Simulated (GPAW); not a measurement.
# Angle-resolved view of monolayer T-TaS2, part 2 of 2

How far below the vacuum do the levels of monolayer T-TaS2 lie, and where along the normal do they sit? The plain 1×1 cell leaves out the charge-density wave that the real sheet forms. Spin–orbit coupling is left out of the bands unless a step names it.

GPAW 26.7.0; DFT, PBEsol, PAW datasets of GPAW, plane waves, scalar-relativistic.

So far, work function, upper face (eV): step 2 (relaxation) 4.91.

## 3. Bands by layer

The main run: bands along the zone's path, the DOS and the planar potential.

Contents of run.py:

```python
import json
import numpy as np
from ase import Atoms
from ase.parallel import paropen
from gpaw import GPAW, PW, FermiDirac, Mixer, MixerDif, setup_paths

setup_paths.insert(0, '.')
atoms = Atoms(['S', 'Ta', 'S'],
              cell=[[3.35, 0.0, 0.0], [-1.675, 2.901185, 0.0], [0.0, 0.0, 17.93]],
              scaled_positions=[[0.333334, 0.666667, 0.584469], [0.0, -0.0, 0.5], [0.666666, 0.333333, 0.415531]],
              pbc=(True, True, True),
              magmoms=[0.0, -0.6, 0.0])
params = dict(mode=PW(420),
              xc='PBEsol',
              kpts={'size': (12, 12, 1), 'gamma': True},
              occupations=FermiDirac(0.02),
              nbands=-8,
              maxiter=200,
              txt='gs.txt',
              mixer=MixerDif(0.05, 8, 80))
atoms.calc = calc = GPAW(**params)
atoms.get_potential_energy()
ef = calc.get_fermi_level()
nk, ns = len(calc.get_ibz_k_points()), calc.get_number_of_spins()
out = dict(free=atoms.get_potential_energy(force_consistent=True), ef=ef, nel=calc.get_number_of_electrons(), cell=atoms.cell[:], frac=atoms.get_scaled_positions(wrap=False),
           eig=[[calc.get_eigenvalues(k, s) for k in range(nk)] for s in range(ns)], forces=atoms.get_forces(apply_constraint=False), moments=atoms.get_magnetic_moments())
out['v'] = calc.get_electrostatic_potential().mean(axis=(0, 1))
out['site_potential'] = calc.get_atomic_electrostatic_potentials()
dos = calc.dos(shift_fermi_level=False)
e = ef + np.arange(-30, 12, 0.05)
out['e'], out['dos'] = e - ef, dos.raw_dos(e, width=0.12)
kpts = [[0.333333, 0.333333, 0.0], [0.316667, 0.316667, 0.0], [0.3, 0.3, 0.0], [0.283333, 0.283333, 0.0], ..., [0.35, 0.3, 0.0]]  # list cut here
bands = calc.fixed_density(kpts=kpts, symmetry='off', txt='bands.txt', convergence={'bands': -2})
out['band_e'] = [[bands.get_eigenvalues(k, s) for k in range(len(kpts))] for s in range(ns)]
bands.write('bands.gpw', mode='all')
with paropen('out.json', 'w') as f:
    json.dump(out, f, default=lambda a: a.tolist())
```

Command:

```sh
> gpaw-setup -f PBEsol S > setup.log
> gpaw-setup -f PBEsol Ta > setup.log
> OMP_NUM_THREADS=1 mpirun -n 4 gpaw python run.py > run.log
```

Numbers of over 12 decimals in the logs are rounded to 6 here.

Log:

```text
__  _  _
 | _ |_)|_||  |
 |__||  | ||/\| - 26.7.0

units:  Angstrom and eV
cores:  4
OpenMP: True

Versions:

Paths:

Git-hashes:

OMP_NUM_THREADS: 1

Environment variables:
  GPAW_CPUPY:          False
  GPAW_DEBUG:          False
  GPAW_MPI_BACKEND:    cgpaw
  GPAW_MPI_OPTIONS:    None
  GPAW_NO_C_EXTENSION: False
  GPAW_NO_GPU_MPI:     False
  GPAW_TRACE:          False
  GPAW_USE_GPUS:       False

Input parameters:
  mode=PW(ecut=420.0),
  kpts=MonkhorstPack(size=(12, 12, 1), gamma=True),
  maxiter=200,
  mixer=Pulay(name='pulay', nmaxold=8, beta=0.05, weight=80, sigma=0.015, g_ss=None),
  nbands=-8,
  occupations=Occupations(name='fermi-dirac', width=0.02, fixmagmom=False),
  xc=XC(name='PBEsol')

Diagonalizing LCAO Hamiltonian
Converting LCAO to pw mode

         S

       Ta
            S

Atoms  # Å, Bohr magnetons
|   | symbol |        x |        y |         z |    initial magnetic moments |
|---|--------|----------|----------|-----------|-----------------------------|
| 0 |      S | 0.000002 | 1.934124 | 10.479529 | ( 0.0000,  0.0000,  0.0000) |
| 1 |     Ta | 0.000000 | 0.000000 |  8.965000 | ( 0.0000,  0.0000, -0.6000) |
| 2 |      S | 1.674998 | 0.967061 |  7.450471 | ( 0.0000,  0.0000,  0.0000) |

Unit cell  # Å
| periodic |         x |        y |         z |   lengths |     angles |
|----------|-----------|----------|-----------|-----------|------------|
|      yes |  3.350000 | 0.000000 |  0.000000 |  3.350000 |  90.000000 |
|      yes | -1.675000 | 2.901185 |  0.000000 |  3.350000 |  90.000000 |
|      yes |  0.000000 | 0.000000 | 17.930000 | 17.930000 | 120.000001 |

Number of symmetries: 2
Symmetry operations  # r_c * U_cc + t_c -> r_c
|   | kind |            matrix            |
|---|------|------------------------------|
| 0 |  E   |  1, 0, 0,  0, 1, 0,  0, 0, 1 |
| 1 |  i   | -1, 0, 0,  0,-1, 0,  0, 0,-1 |

BZ-sampling:
  Number of BZ points: 144
  Number of IBZ points: 74

  Monkhorst-Pack size: [12, 12, 1]
  Monkhorst-Pack shift: [0.041667, 0.041667, 0.0]

K-points  # in reciprocal-cell coordinates
|     |                                coordinates |     weight |
|-----|--------------------------------------------|------------|
|   0 | ( -0.00000000,  -0.00000000,   0.00000000) | 0.00694444 |
|   1 | ( -0.00000000,   0.08333333,   0.00000000) | 0.01388889 |
|   2 | ( -0.00000000,   0.16666667,   0.00000000) | 0.01388889 |
|   3 | ( -0.00000000,   0.25000000,   0.00000000) | 0.01388889 |
|   4 | ( -0.00000000,   0.33333333,   0.00000000) | 0.01388889 |
|   5 | ( -0.00000000,   0.41666667,   0.00000000) | 0.01388889 |
|   6 | ( -0.00000000,   0.50000000,   0.00000000) | 0.00694444 |
|   7 | (  0.08333333,  -0.41666667,   0.00000000) | 0.01388889 |
|   8 | (  0.08333333,  -0.33333333,   0.00000000) | 0.01388889 |
|   9 | (  0.08333333,  -0.25000000,   0.00000000) | 0.01388889 |
| ... |                                            |            |
|  73 | (  0.50000000,   0.50000000,   0.00000000) | 0.00694444 |

Plane wave coefficients: 3455
Cutoff: 420.0 eV

Spin-components: 2 (collinear spins)
Bands:           21
Projectors:      16
Spin-degeneracy: 1
Datatype:        complex128

  Storage: CPU
  Wave functions: 171_810_240 bytes (42_952_560 per core)
  Projectors: 94_086_560 bytes (23_521_640 per core)

Parallelization:
  kpt:    4
  domain: 1
  band:   1

Density:
  Valence electrons: 25.0
  Components: 2
  Grid points: [16 16 90]
  Charge: 0.0  # |e|

Potential:
  Grid points: [16 16 90]

species:
  S:
    name:    Sulfur
    Z:       16.0
    valence: 6
    core:    10
    charge:  0.0  # [|e|]
    compensation charges:
      type: gauss
      rc: 0.24  # [Å]
      lmax: 2
    cutoffs:
      filter: 1.77  # [Å]
      core: 1.66  # [Å]
    projectors
    | kind |    occ | energy [eV] | rcut [Å] |
    |------|--------|-------------|----------|
    |   3s |  2.000 |     -17.192 |    0.974 |
    |   3p |  4.000 |      -6.978 |    0.979 |
    |    s |        |      10.020 |    0.974 |
    |    p |        |      20.234 |    0.979 |
    |    d |        |       0.000 |    0.900 |

    Using partial waves for S as LCAO basis

  Ta:
    name:    Tantalum
    Z:       73.0
    valence: 13
    core:    60
    charge:  0.0  # [|e|]
    compensation charges:
      type: gauss
      rc: 0.42  # [Å]
      lmax: 2
    cutoffs:
      filter: 2.36  # [Å]
      core: 3.45  # [Å]
    projectors
    | kind |    occ | energy [eV] | rcut [Å] |
    |------|--------|-------------|----------|
    |   5s |  2.000 |     -72.818 |    1.365 |
    |   6s |  2.000 |      -5.457 |    1.365 |
    |   5p |  6.000 |     -39.444 |    1.349 |
    |   6p |  0.000 |      -1.369 |    1.349 |
    |   5d |  3.000 |      -3.632 |    1.307 |
    |    d |        |      23.579 |    1.307 |

    Using partial waves for Ta as LCAO basis

Reference energy: -445726.538969  # eV

eigensolver:
  PPCG
  Converge bands: occupied
  niter=2

density mixing:
  Pulay-Mixer
  Linear mixing parameters: 0.05
  Old densities: 8
  Fourier metric: weight=80, sigma=0.015

occupation numbers:
  Fermi-Dirac:
    width: 0.0200  # eV

poisson solver:
  ecut: 3360.0  # eV

xc functional:
  name: PBEsol with 2 nearest neighbor stencil

Initialization done in: 2.479 s

convergence criteria:
- Maximum [total energy] change in last 3 cyles: 0.0005 eV / valence electron
- Maximum integral of absolute [dens]ity change: 0.0001 electrons / valence electron
- Maximum integral of absolute [eigenst]ate change: 4e-08 eV^2 / valence electron
maximum number of iterations: 200

SCF iterations
|iter     |     time |      energy | eigst |  dens |  magmom |
|---------|----------|-------------|-------|-------|---------|
|iter:   1|       0s |  -22.979863 | +0.24 |       |  -0.5989|
|iter:   2|       3s |  -22.905151 | -1.27 | -1.04 |  -0.5792|
|iter:   3|       5s |  -22.555353 | -1.51 | -1.08 |  -0.4736|
|iter:   4|       8s |  -22.523936 | -2.53 | -1.30 |  -0.4358|
|iter:   5|      10s |  -22.500430 | -2.07 | -1.37 |  -0.3063|
|iter:   6|      12s |  -22.502916 | -2.94 | -1.62 |  -0.1739|
|iter:   7|      15s |  -22.503099c| -3.52 | -2.06 |  -0.1395|
|iter:   8|      17s |  -22.503312c| -4.25 | -2.32 |  -0.1260|
|iter:   9|      20s |  -22.503928c| -4.49 | -2.38 |  -0.0887|
|iter:  10|      22s |  -22.504060c| -5.28 | -2.70 |  -0.0800|
|iter:  11|      24s |  -22.504398c| -5.00 | -2.75 |  -0.0474|
|iter:  12|      27s |  -22.504474c| -5.50 | -3.01 |  -0.0338|
|iter:  13|      29s |  -22.504544c| -5.20 | -3.12 |  -0.0103|
|iter:  14|      32s |  -22.504547c| -6.27 | -3.55 |  -0.0079|
|iter:  15|      34s |  -22.504549c| -6.56 | -3.69 |  -0.0044|
|iter:  16|      37s |  -22.504550c| -6.87 | -4.00c|  -0.0015|
|iter:  17|      39s |  -22.504550c| -7.53c| -4.30c|  -0.0011|

Converged in 17 steps
SCF loop duration: 40.556 s (2.386 s/step)
Energy contributions relative to reference atoms: (reference = -445726.538969)

Energy contributions:
  Kinetic:          19.117454
  Coulomb:         -21.213399
  Zero:             -0.163903
  External:          0.000000
  Xc:              -20.243402
  Entropy:          -0.002601
  Spinorbit:         0.000000
  ----------------------------
  Free energy:     -22.505850
  Extrapolated:    -22.504550

dipole moment: (-6.023971, -10.433823, -0.000009)  # |e|*Ang

Total magnetic moment: (0.000000, 0.000000, -0.001127)

Local magnetic moments
|        x |        y |         z |
|----------|----------|-----------|
| 0.000000 | 0.000000 | -0.000193 |  # S    0
| 0.000000 | 0.000000 | -0.000324 |  # Ta   1
| 0.000000 | 0.000000 | -0.000193 |  # S    2

Fermi level: -0.795
Eigenvalues  # (at kpt = [-0.000, -0.000, 0.000])
| band index |      eig [eV] | occ [0-1] |      eig [eV] | occ [0-1] |
|------------|---------------|-----------|---------------|-----------|
|          0 |       -69.430 |     1.000 |       -69.430 |     1.000 |
|        ... |               |           |               |           |
|          4 |       -15.616 |     1.000 |       -15.616 |     1.000 |
|          5 |       -14.066 |     1.000 |       -14.066 |     1.000 |
|          6 |        -7.105 |     1.000 |        -7.106 |     1.000 |
|          7 |        -4.746 |     1.000 |        -4.746 |     1.000 |
|          8 |        -4.746 |     1.000 |        -4.746 |     1.000 |
|          9 |        -3.451 |     1.000 |        -3.451 |     1.000 |
|         10 |        -1.546 |     1.000 |        -1.547 |     1.000 |
|         11 |        -1.546 |     1.000 |        -1.547 |     1.000 |
|         12 |        -0.751 |     0.100 |        -0.751 |     0.101 |
|         13 |        -0.751 |     0.100 |        -0.751 |     0.101 |
|         14 |        -0.392 |     0.000 |        -0.393 |     0.000 |
|         15 |         3.285 |     0.000 |         3.285 |     0.000 |
|         16 |         3.285 |     0.000 |         3.285 |     0.000 |
|         17 |         3.646 |     0.000 |         3.646 |     0.000 |
|         18 |         3.969 |     0.000 |         3.969 |     0.000 |
|         19 |         4.598 |     0.000 |         4.597 |     0.000 |
|         20 |         4.654 |     0.000 |         4.654 |     0.000 |

No gap
No difference between direct/indirect transitions

Forces  # eV/Ang
|        x |        y |        z |
|----------|----------|----------|
| -0.00006 | -0.00000 |  0.16474 |  # S    0
|  0.00000 |  0.00000 |  0.00000 |  # Ta   1
|  0.00006 |  0.00000 | -0.16474 |  # S    2

Force computation time: 0.204  # s

timing:  # [seconds]
  Total:  74.331  # ━━━━━━━━━━━━━━━━━━━━━━━━━━━━━━━━━━━━━━━━━━━━━━━━━━━━━━━━━
  Init:    2.102  # ━╸
  SCF:    40.556  # ━━━━━━━━━━━━━━━━━━━━━━━━━━━━━━━
  Forces:  0.204  #

Max RSS: 329.590  # MiB
```

Wall time 76 s (4 MPI ranks of Intel Xeon Platinum 8488C (Sapphire Rapids), shared host).

This step gave:

- free energy: -22.51 eV
- Fermi energy: -0.7946 eV
- absolute magnetization: 0 μB
- work function, upper face: 5.064 eV
- work function, lower face: 5.064 eV
- DOS at the Fermi level: 1.685 states/eV/cell

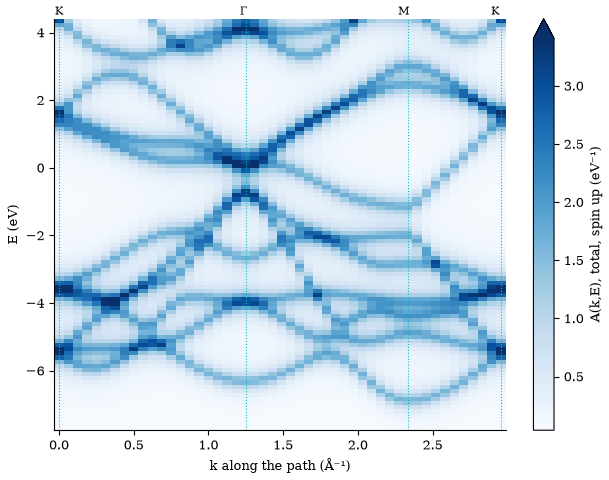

A(k,E), total, spin up over k along the path and E. Zero: Fermi level.

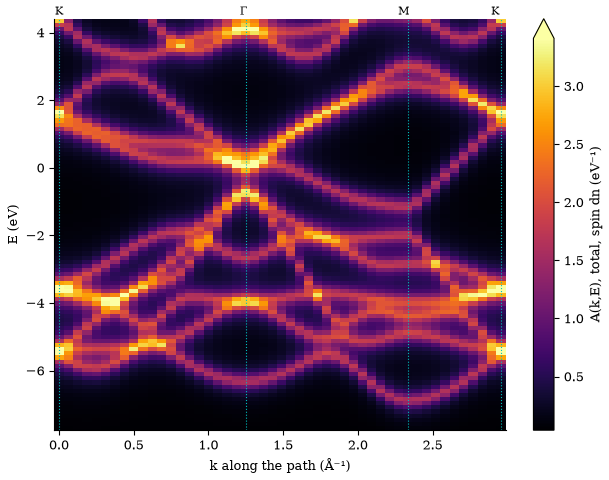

A(k,E), total, spin dn over k along the path and E. Zero: Fermi level.

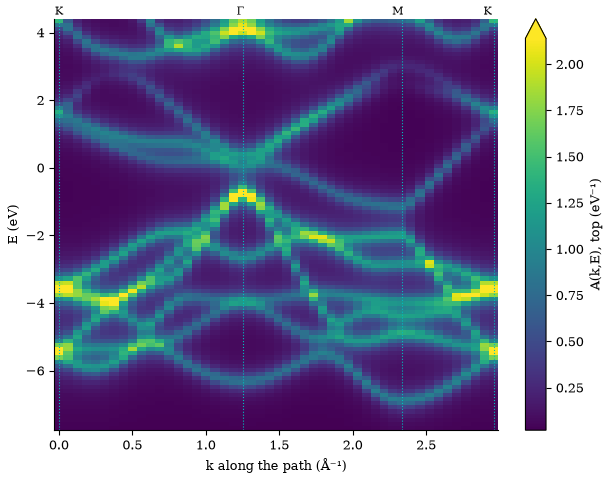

A(k,E), top over k along the path and E. Zero: Fermi level.

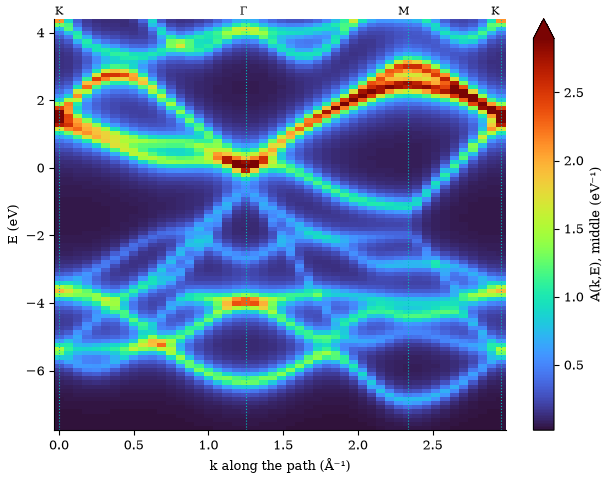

A(k,E), middle over k along the path and E. Zero: Fermi level.

Peaks of A(k,E) at the labelled points: for each region the eleven nearest the zero at most, each over 6 % of that point's highest, and the highest may be left out; weight and spread sum the levels within three half widths or 0.3 eV, so near peaks share levels. Peaks of the spectral function, the first 40 of 58 rows:

| point | weight on | E (eV) | A (1/eV) | weight near the peak | rms spread of levels (eV) |
| --- | --- | --- | --- | --- | --- |
| K | total | -5.4 | 8.651 | 6 | 0.072 |
| K | total | -3.6 | 8.679 | 6 | 0.072 |
| K | total | 1.62 | 7.293 | 6 | 0.156 |
| K | total | 4.4 | 6.423 | 4 | 0 |
| K | top | -5.42 | 2.617 | 1.829 | 0.074 |
| K | top | -3.58 | 2.824 | 1.991 | 0.075 |
| K | top | 1.64 | 1.351 | 0.959 | 0.124 |
| K | top | 4.4 | 1.515 | 0.945 | 0 |
| K | middle | -5.4 | 1.503 | 1.002 | 0.063 |
| K | middle | -3.64 | 1.95 | 1.231 | 0.033 |
| K | middle | 1.62 | 3.552 | 3.14 | 0.162 |
| K | middle | 4.4 | 2.241 | 1.392 | 0 |
| Γ | total | -6.32 | 3.253 | 2 | 0 |
| Γ | total | -3.96 | 6.504 | 4 | 0 |
| Γ | total | -2.66 | 3.469 | 2 | 0 |
| Γ | total | -0.74 | 6.91 | 4 | 0 |
| Γ | total | 0.06 | 7.565 | 6 | 0.169 |
| Γ | total | 4.1 | 7.426 | 6 | 0.17 |
| Γ | total | 4.42 | 5.626 | 8 | 0.285 |
| Γ | top | -6.32 | 0.824 | 0.508 | 0 |
| Γ | top | -3.96 | 1.291 | 0.785 | 0 |
| Γ | top | -2.66 | 1.052 | 0.618 | 0 |
| Γ | top | -0.76 | 2.57 | 1.563 | 0 |
| Γ | top | 0.06 | 1.024 | 0.961 | 0.177 |
| Γ | top | 0.38 | 1.141 | 0.961 | 0.177 |
| Γ | top | 4.1 | 2.518 | 2.044 | 0.17 |
| Γ | top | 4.42 | 1.913 | 2.712 | 0.284 |
| Γ | middle | -6.32 | 1.337 | 0.827 | 0 |
| Γ | middle | -3.96 | 2.512 | 1.56 | 0 |
| Γ | middle | -2.66 | 0.603 | 0.323 | 0 |
| Γ | middle | -0.72 | 0.567 | 0.197 | 0 |
| Γ | middle | 0.04 | 3.644 | 2.566 | 0.128 |
| Γ | middle | 4.08 | 1.718 | 1.124 | 0.097 |
| M | total | -6.88 | 3.273 | 2 | 0 |
| M | total | -4.88 | 3.833 | 4 | 0.258 |
| M | total | -4.38 | 4.295 | 6 | 0.385 |
| M | total | -3.98 | 4.088 | 4 | 0.213 |
| M | total | -2.84 | 3.596 | 2 | 0 |
| M | total | -2 | 3.607 | 2 | 0 |
| M | total | -1.14 | 3.46 | 2 | 0 |

From the Fermi level. The planar mean, electrostatic potential by z:

| z (Å) | planar mean, electrostatic potential (eV) |
| --- | --- |
| 0 | 5.06 |
| 1 | 5.06 |
| 2 | 5.06 |
| 3 | 5.06 |
| 4 | 5.06 |
| 5 | 5.04 |
| 6 | 4.61 |
| 7 | -5.15 |
| 8 | -7.48 |
| 9 | -21.0 |
| 10 | -8.26 |
| 11 | -3.36 |
| 12 | 4.70 |
| 13 | 5.05 |
| 14 | 5.06 |
| 15 | 5.06 |
| 16 | 5.06 |
| 17 | 5.06 |

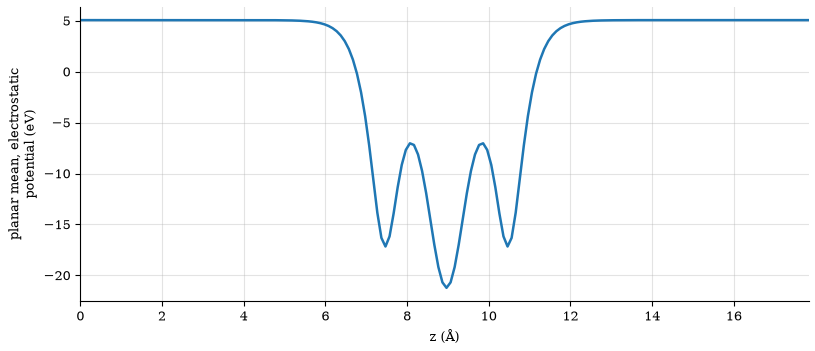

Planar mean, electrostatic potential against z.

The DOS has structure finer than the step of the table below, so its rows give means over 1 eV, whole bins alone (the curve runs from -16.1 to 5.05 eV). Peaks (eV: height): -13.2: 5.26, -5.0: 4.35, -4.2: 4.27, -4.0: 6.65, -2.6: 3.41, 2.2: 3.22, 2.8: 2.97.

The DOS by E, zero at the Fermi level; means over each step:

| E (eV) | DOS (states/eV/cell) |
| --- | --- |
| -15 | 0.159 |
| -14 | 0.693 |
| -13 | 3.12 |
| -12 | 0.0314 |
| -11 | 0 |
| -10 | 0 |
| -9 | 0 |
| -8 | 0 |
| -7 | 0.305 |
| -6 | 1.43 |
| -5 | 2.62 |
| -4 | 3.66 |
| -3 | 2.21 |
| -2 | 1.64 |
| -1 | 0.635 |
| 0 | 1.29 |
| 1 | 1.44 |
| 2 | 1.84 |
| 3 | 1.45 |
| 4 | 2.22 |

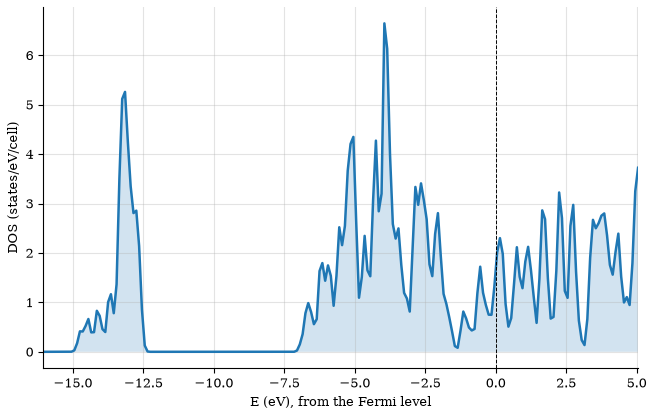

DOS against E.

Electrostatic potential energy averaged over the atom's compensation charge by atom:

| atom | electrostatic potential energy averaged over the atom's compensation charge (eV) |
| --- | --- |
| S1 | -188 |
| Ta2 | -93 |
| S3 | -188 |

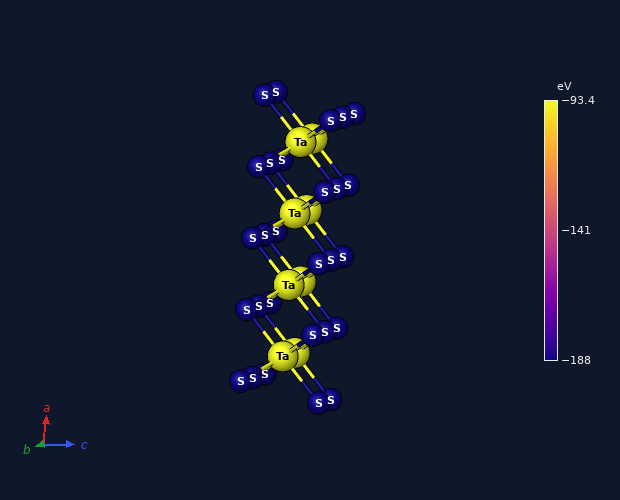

Atoms coloured by electrostatic potential energy averaged over the atom's compensation charge. 3×1×1 cells are drawn. Some periodic images of atoms are drawn too.

States with weight above 0.08 nearest the zero at K of the zone, within the window kept, -6.9 to 4.5 eV (levels that the program groups as degenerate share a row):

| E (eV) | weight, total | weight, top | weight, middle | spin |
| --- | --- | --- | --- | --- |
| -3.64 | 2.00 | 0.58 | 0.58 | down |
| -3.64 | 2.00 | 0.58 | 0.58 | up |
| -3.48 | 1.00 | 0.41 | 0.03 | down |
| -3.48 | 1.00 | 0.41 | 0.03 | up |
| 1.31 | 1.00 | 0.08 | 0.64 | down |
| 1.31 | 1.00 | 0.08 | 0.64 | up |
| 1.64 | 2.00 | 0.40 | 0.93 | down |
| 1.64 | 2.00 | 0.40 | 0.93 | up |
| 4.40 | 2.00 | 0.47 | 0.70 | down |
| 4.40 | 2.00 | 0.47 | 0.70 | up |

States with weight above 0.08 nearest the zero at Γ of the zone, within the window kept, -6.9 to 4.5 eV (levels that the program groups as degenerate share a row):

| E (eV) | weight, total | weight, top | weight, middle | spin |
| --- | --- | --- | --- | --- |
| -3.95 | 2.00 | 0.39 | 0.78 | down |
| -3.95 | 2.00 | 0.39 | 0.78 | up |
| -2.66 | 1.00 | 0.31 | 0.16 | down |
| -2.66 | 1.00 | 0.31 | 0.16 | up |
| -0.75 | 2.00 | 0.78 | 0.10 | down |
| -0.75 | 2.00 | 0.78 | 0.10 | up |
| 0.04 | 2.00 | 0.20 | 1.09 | down |
| 0.04 | 2.00 | 0.20 | 1.09 | up |
| 0.40 | 1.00 | 0.28 | 0.19 | down |
| 0.40 | 1.00 | 0.28 | 0.19 | up |

States with weight above 0.08 nearest the zero at M of the zone, within the window kept, -6.9 to 4.5 eV (levels that the program groups as degenerate share a row):

| E (eV) | weight, total | weight, top | weight, middle | spin |
| --- | --- | --- | --- | --- |
| -2.85 | 1.00 | 0.31 | 0.22 | down |
| -2.85 | 1.00 | 0.31 | 0.22 | up |
| -2.00 | 1.00 | 0.37 | 0.08 | down |
| -2.00 | 1.00 | 0.37 | 0.08 | up |
| -1.14 | 1.00 | 0.24 | 0.30 | down |
| -1.14 | 1.00 | 0.24 | 0.30 | up |
| 2.44 | 1.00 | 0.02 | 0.84 | down |
| 2.44 | 1.00 | 0.02 | 0.84 | up |
| 3.01 | 1.00 | 0.06 | 0.71 | down |
| 3.01 | 1.00 | 0.06 | 0.71 | up |

The largest force component on a free atom is 0.165 eV/Å, so the geometry isn't quite at rest for these settings. The work function differs by 0.16 eV from that of the relaxation's coarser mesh, a measure of the mesh error. The starting moments died away, so the state found is non-magnetic.

## 4. What came out

```yaml
work_function: 5.06 eV
```

The Fermi level of monolayer T-TaS2 lies 5.06 eV below the vacuum. This material forms a charge-density wave below an ordering temperature, which the 1×1 cell can't hold. The k-mesh is coarse for a metal, so the DOS at the Fermi level and fine peaks carry mesh artefacts. The in-plane lattice is the parent's, not this functional's own. Small or evenly spaced maxima in the DOS and spectra can be ripples of the k-mesh. Spin–orbit coupling is left out, which matters for the heavy atoms here.

[Logs are printed without paths, hosts, clocks, repeated set-up lines and the standing remarks that a program may print on its own settings, such as how far it seeks lower states.]

[Hosts, paths, dates, database ids (printed as entryN), source tags and the programs' standing remarks are cut or masked in the printed files.]

[Maps of the electrostatic potential energy from the unnamed code leave out the sawtooth potential of an applied field or a dipole correction, so their vacuum need not be flat; work functions include it.]
